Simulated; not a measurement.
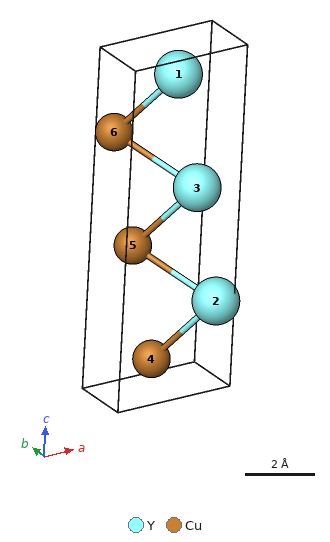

*The structure (ball-and-stick view of the cell of the calculation, seen slightly off an axis; atoms are numbered from 1 in the order of the input).*

**Run report: YCu, single-point calculation**

The run: single-point calculation of YCu (6 atoms in the cell). Method and program: DFT PBE, scalar-relativistic, plane waves, PAW, no spin polarisation.

The structure derives from a Materials Project entry. It belongs to a series of runs on one base structure; here: the crystal above the cut slid by 0.5 of the vector 1 a1 + -1 a2 (4.924 Å). Figures and captions count atoms from 1; the log counts them from 0 in places.

**Input file**
```yaml
crystal:
  lattice:
    - [0.0, -3.4817416015, 0.0]
    - [0.0, 0.0, -3.4817416015]
    - [10.4452248044, -1.7408708008, 1.7408708008]
  atoms:
    - { symbol: "Y", position: [-0.458325, 1.458325, 0.91665] }
    - { symbol: "Y", position: [-0.1249916667, 1.1249916667, 0.2499833333] }
    - { symbol: "Y", position: [-0.2916583333, 1.2916583333, 0.5833166667] }
    - { symbol: Cu, position: [0.4583416667, 0.5416583333, 0.0833166667] }
    - { symbol: Cu, position: [0.291675, 0.708325, 0.41665] }
    - { symbol: Cu, position: [0.1250083333, 0.8749916667, 0.7499833333] }
basis:
  ecutwfc: 420
kpoints:
  mp_grid: { grid: [17, 17, 6] }
hamiltonian:
  xc: pbe
scf:
  occupations: { method: gaussian, width: 0.15 }
output:
  forces: true
  stress: true
  eigenvalues: true
  write_density: true
  write_potential: true
  elf: true
  volumetric_format: npy
```

Machine: 2 threads of Arm Neoverse V1, 24 GiB of memory available, shared host.

Run as:
```bash
dft run input.yaml --threads 2 --pin off --max-ram 5120MiB --backend cpu --events-out ev --progress --plain --runs-dir out
```

**What the program printed**
```
Warning: crystal.symmetry: narrowed to the stabiliser of the k-point mesh — unitary ops 8 → 2; excluded 6 operations that carry a point of the 17×17×6 mesh (shift [0, 0, 0]) off the mesh (the run samples exactly the mesh kpoints.mp_grid names, as under crystal.symmetry.detect: false, and its converged state has the mesh's symmetry, not the crystal's; ε∞, the Born charges and the force constants of a linear response (`dielectric:` by the response, `phonons.method: dfpt`) are averaged over those of the crystal's operations that the state keeps within a tolerance, where `mesh_tensors`, `unaveraged_element` or `gamma_mean_max_change_ev_ang2` stands beside them; a row that `dielectric.field_direction` solves alone is averaged likewise, with nothing beside; a Γ-centred mesh of equal divisions is mapped onto itself by every operation and keeps the whole group, as does a half-shifted one under kpoints.further_shifts: images)
Engine: dft, aarch64-unknown-linux-gnu
Pseudopotentials: kind: paw
Pseudopotential: Y, paw, valence charge 11, recommended cutoff 420 eV (normal), Y.paw
Pseudopotential: Cu, paw, valence charge 19, recommended cutoff 420 eV (normal), Cu.paw
Functional definition: PBE
  parameter kappa = 0.804
  parameter beta = 0.06672455060314922
  exchange = pbe_x(kappa = kappa, mu = beta*pi^2/3)
  correlation = pbe_c(beta = beta)
Crystal: 6 atoms, lattice volume = 126.622 Å³
Basis set: ecut = 420 eV, 2459 PW (Γ), exchange–correlation on 48×48×144 points (8 copies of the dense FFT grid, shifted against one another)
Bands: 54, of which v1, the nominal top of the filled ones, is band 45 counted from 1 (44 counted from 0)
Symmetry: 2 space group operations
k-points: 468 of 1734 (time reversal used)
Non-local potential: Y, projectors of the file, l = 0: 3, l = 1: 2, l = 2: 2, l = 3: 1
Non-local potential: Cu, projectors of the file, l = 0: 3, l = 1: 2, l = 2: 3, l = 3: 1
PAW form: soft (Blöchl's): semilocal exchange-correlation on the pseudo side does not see the compensation charge
PAW one-centre angular grid: Y, 590 points (default); XC on 64 Gauss nodes
PAW one-centre angular grid: Cu, 590 points (default); XC on 64 Gauss nodes
Initial density: superposition of atomic densities (neutral atoms: chi_scale 0, normalization atom), corrected by the library's trained network
Initial wavefunctions: pseudopotential atomic-orbital guess
Functional: x = pbe(κ = 0.804, μ = 0.2195149727645171), c = pbe(β = 0.06672455060314922)
SCF iter   1: F=—  HF=-31417.531921 eV  |F-HF|=—  |Δ(HF+E_count)|=         —  Δρ=2.07e-2  dr2=5.91e0  ethr=1.77e-3  ⟨swp⟩=5.4  Hψ=96559  notcnv=0
preconditioner: auto → Kerker (q_TF=auto, 2.577 Å⁻¹)  [metal: Δε(μ)=0.004 eV  Ē_g=11.090 eV  σ=0.150 eV  W_gap=0.02  n_scr=36 (ndim 8)  ℏωp=25.6 eV  f_vac=0.000  D(μ)=4.37/eV (n_scr^D=32)]
SCF iter   2: F=—  HF=-31417.315125 eV  |F-HF|=—  |Δ(HF+E_count)|=   2.17e-1  Δρ=1.06e-2  dr2=2.31e0  ethr=1.77e-3  ⟨swp⟩=1.3  Hψ=29753  notcnv=0  defer=123
SCF iter   3: F=—  HF=-31417.169811 eV  |F-HF|=—  |Δ(HF+E_count)|=   1.45e-1  Δρ=1.18e-2  dr2=2.35e-1  ethr=1.77e-3  ⟨swp⟩=2.0  Hψ=28770  notcnv=0  defer=123
SCF iter   4: F=—  HF=-31417.142558 eV  |F-HF|=—  |Δ(HF+E_count)|=   2.73e-2  Δρ=2.02e-3  dr2=1.19e-2  ethr=2.61e-4  ⟨swp⟩=2.0  Hψ=36235  notcnv=0  defer=793
SCF iter   5: F=—  HF=-31417.142441 eV  |F-HF|=—  |Δ(HF+E_count)|=   1.17e-4  Δρ=2.29e-3  dr2=5.59e-3  ethr=1.32e-5  ⟨swp⟩=2.0  Hψ=44169  notcnv=0  defer=793
SCF iter   6: F=—  HF=-31417.141340 eV  |F-HF|=—  |Δ(HF+E_count)|=   1.10e-3  Δρ=5.09e-4  dr2=8.56e-4  ethr=6.21e-6  ⟨swp⟩=2.0  Hψ=37960  notcnv=0  defer=793
SCF iter   7: F=—  HF=-31417.141273 eV  |F-HF|=—  |Δ(HF+E_count)|=   6.67e-5  Δρ=1.89e-4  dr2=8.61e-5  ethr=9.51e-7  ⟨swp⟩=2.0  Hψ=33506  notcnv=0  defer=793
SCF iter   8: F=—  HF=-31417.141273 eV  |F-HF|=—  |Δ(HF+E_count)|=   7.30e-7  Δρ=2.32e-4  dr2=5.47e-5  ethr=9.57e-8  ⟨swp⟩=2.0  Hψ=42931  notcnv=0  defer=794
SCF iter   9: F=—  HF=-31417.141264 eV  |F-HF|=—  |Δ(HF+E_count)|=   8.99e-6  Δρ=8.83e-5  dr2=1.35e-5  ethr=6.08e-8  ⟨swp⟩=2.0  Hψ=32155  notcnv=0  defer=794
SCF iter  10: F=—  HF=-31417.141262 eV  |F-HF|=—  |Δ(HF+E_count)|=   1.12e-6  Δρ=1.58e-5  dr2=5.13e-7  ethr=1.50e-8  ⟨swp⟩=2.3  Hψ=33607  notcnv=0  defer=794
SCF iter  11: F=-31417.141262 eV  HF=-31417.141262 eV  |F-HF|=3.88e-8  |Δ(HF+E_count)|=   1.84e-8  Δρ=6.35e-6  dr2=9.34e-8  ethr=1.11e-10  ⟨swp⟩=13.5  Hψ=159933  notcnv=0
SCF 1 converged in 11 iterations: F = -31417.141262 eV  dr2 = 9.34e-8
  greatest PAW one-centre occupation: 1.000 electrons in one spin orbital (limit 2), on the Cu atom at site 4 (counted from 0), in its partial waves of l = 0
```

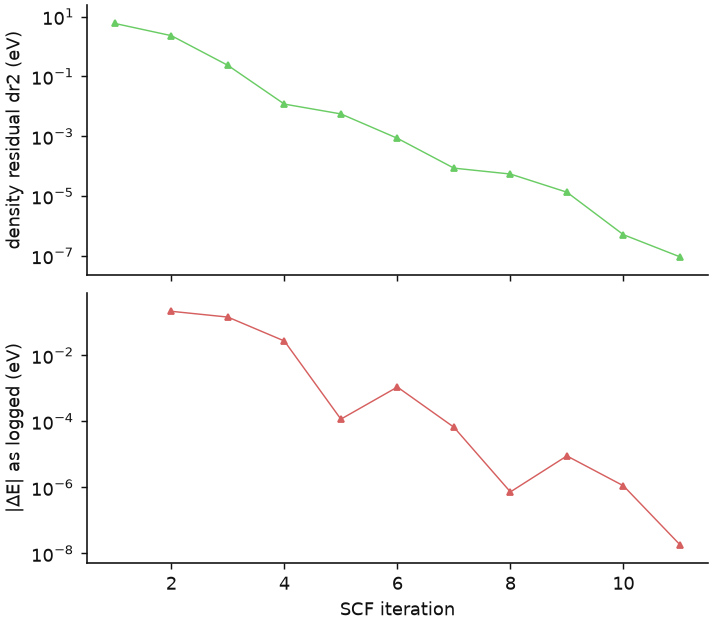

*Convergence of the self-consistent field: density residual dr2 and size of the energy change against the SCF iteration.*

The residual falls at every step.

```
SCF converged after 11 iterations
Free energy (F): -31417.141262 eV
Harris-Foulkes:  -31417.141262 eV  (|F-HF|=3.88e-8)
Internal energy: -31417.096979 eV  (E = F + TS)
E sigma→0 (E₀):  -31417.119121 eV
Entropy (-TS):   -0.044283 eV (-7.381 meV/atom)
Fermi energy:    12.151256 eV
--- Per-component energies (eV) ---
  E_band       = -1680.238359
  E_kinetic    = 1826.223380
  E_local      = -17674.889968  (includes V_loc(G=0)·N_el)
  E_nonlocal   = 1318.956601
  E_hartree    = 7654.914633
  E_xc         = -791.666622
  E_vxc        = -947.877523  (∫ρ·V_xc dr)
  E_paw        = -13463.504081  (= ΣΔE_a)
  E_vpaw       = -1512.486792  (= ΣTr[D̂ρ^β])
  E_aug_tail   = 0.000803  (compensation charges beyond the density's cutoff)
  E_ewald      = -10287.131724
  E_smearing   = -0.044283  (= −TS)
  E_closure    = 0.000000  (closes the sum)
  Σ components = -31417.141262   (vs F -31417.141262, Δ=0.00e0)
--- Forces (eV/Å), atoms counted from 1 ---
  atom   1  Y    -19.15611722     0.00001232    -0.00001232
  atom   2  Y     -0.23330896    -0.00000503     0.00000503
  atom   3  Y      0.07190371     0.00000556    -0.00000556
  atom   4  Cu    19.27592701    -0.00001275     0.00001275
  atom   5  Cu     0.16284885    -0.00001073     0.00001073
  atom   6  Cu    -0.12123579     0.00001064    -0.00001064
  max |Σ_I F_I| component: 1.76e-5 eV/Å
--- Stress (GPa, compression-positive) ---
       41.614612       0.000306      -0.000306
        0.000306       0.341508      -0.001605
       -0.000306      -0.001605       0.341508
  P = ⅓ Tr σ = 14.0992 GPa (140.992 kbar)
--- Band table (eV; the first three rows and the last of 468) ---
  k-point 0: bands = ["-103.3240", "-100.6498", "-100.6431", "-61.4883", "-60.3118", "-60.3117", "-58.0193", "-58.0077", "-58.0076", "-58.0060", "-58.0060", "-57.9990", "-30.9192", "-30.5785", "-30.4976", "-11.7959", "-10.6921", "-10.6511", "-10.6511", "-10.4372", "-10.3921", "-10.3921", "-10.3395", "-10.3395", "5.4523", "5.9466", "5.9593", "5.9593", "6.8317", "7.2831", "7.3189", "7.9418", "8.6890", "8.7291", "8.8912", "9.2040", "9.2695", "9.2695", "9.2965", "9.2965", "9.3297", "9.3684", "11.0661", "11.9995", "12.4583", "12.5187", "12.5822", "12.8026", "13.8571", "13.8571", "15.3859", "15.3859", "15.6341", "15.6341"]
  k-point 1: bands = ["-103.3240", "-100.6498", "-100.6431", "-61.4883", "-60.3118", "-60.3117", "-58.0193", "-58.0076", "-58.0076", "-58.0060", "-58.0060", "-57.9990", "-30.9192", "-30.5785", "-30.4976", "-11.7962", "-10.6906", "-10.6511", "-10.6511", "-10.4386", "-10.3922", "-10.3921", "-10.3395", "-10.3395", "5.4584", "5.9593", "5.9593", "5.9804", "6.8316", "7.1040", "7.2831", "8.1724", "8.6912", "8.7359", "8.8889", "9.2252", "9.2697", "9.2697", "9.2962", "9.2962", "9.3295", "9.3686", "10.8413", "12.1507", "12.4593", "12.5176", "12.5824", "12.7962", "13.9056", "13.9056", "15.0213", "15.0213", "16.0457", "16.0457"]
  k-point 2: bands = ["-103.3240", "-100.6498", "-100.6431", "-61.4883", "-60.3118", "-60.3117", "-58.0193", "-58.0076", "-58.0076", "-58.0060", "-58.0060", "-57.9990", "-30.9192", "-30.5785", "-30.4976", "-11.7966", "-10.6874", "-10.6511", "-10.6511", "-10.4414", "-10.3922", "-10.3921", "-10.3395", "-10.3395", "5.4698", "5.9592", "5.9593", "6.0739", "6.7951", "6.8315", "7.2831", "8.4833", "8.6958", "8.7587", "8.8841", "9.2702", "9.2702", "9.2957", "9.2957", "9.3155", "9.3293", "9.3688", "10.4278", "12.3681", "12.4615", "12.5153", "12.5828", "12.7807", "14.0487", "14.0488", "14.6245", "14.6245", "16.5496", "16.5496"]
  k-point 467: bands = ["-103.3240", "-100.6498", "-100.6431", "-61.4882", "-60.3125", "-60.3125", "-58.0191", "-58.0085", "-58.0084", "-58.0068", "-58.0068", "-57.9989", "-30.8596", "-30.5162", "-30.4348", "-11.7122", "-10.9899", "-10.9896", "-10.7413", "-10.7408", "-10.6884", "-10.6881", "-10.5836", "-10.3519", "5.7843", "5.7852", "6.3748", "6.8637", "7.4292", "8.3550", "8.7510", "8.9768", "9.0299", "9.0426", "9.0608", "9.0626", "9.1112", "9.5756", "9.5806", "9.9044", "10.1432", "10.4806", "10.7715", "10.8089", "11.2145", "11.6333", "12.2152", "12.6904", "13.3064", "13.9936", "14.9841", "15.6960", "15.9862", "16.2594"]
```

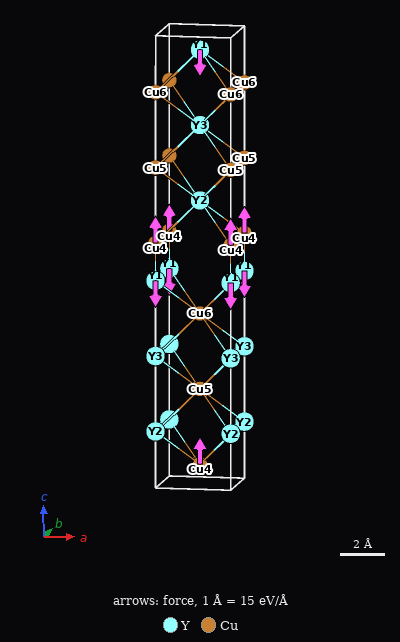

*Forces on the atoms as pink arrows (ball-and-stick view of the cell 2 times as large as that of the calculation, set on its symmetry axes, seen slightly off an axis; atoms are numbered from 1 in the order of the input); the smallest are left out.*

The largest act on Cu4 (19.28 eV/Å); Y1 (19.16 eV/Å). The geometry is not a stationary point of this energy.

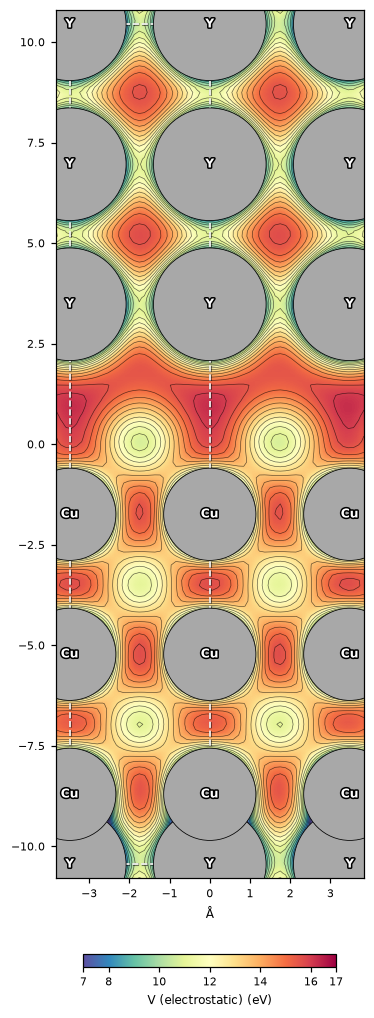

*Electrostatic potential (local pseudopotential plus Hartree) felt by an electron on the (010) plane of the conventional cell. Grey discs, where drawn, cover atomic cores.*

Atoms in the plane: Y and Cu. Outside the cores the potential energy rises away from the atoms and is highest about 2.5 Å from the nearest atoms; outside the discs it spans about 9 eV, and its zero is arbitrary. The fields are those of the smooth PAW valence density.

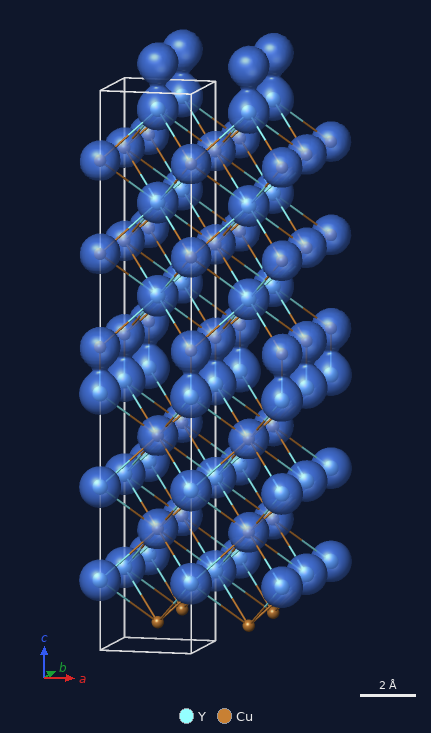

*Isosurface of the valence charge density (pseudo) at 1.5 e/Å³ (blue), seen slightly off an axis. Sticks mark near contacts. The outline is the cell set on symmetry axes.*

At this value the density breaks into separate islands; it holds about 70 % of the electrons treated as valence (semicore included). On the grid the lowest density along these lines, outside the cores, is 1.8 e/Å³ (Y–Cu, 1.74 Å).

**Results in brief**

| quantity | value |
| --- | --- |
| outcome | converged |
| space group (tolerance 0.01 Å) | I4mm (107) |
| electrons treated | 90 |
| free energy | −31417.1413 eV |
| Fermi energy | 12.151 eV |
| gap on the k-point mesh | none (metallic) |
| pressure | 14.10 GPa |
| largest force (length of the vector) | 19.276 eV/Å |
| wall time | 3.9 min (CPU time 7.7 min) |
| peak memory | 2 GiB |

**Notes**

The program warns: the k-point mesh lowers the symmetry that the run can use.
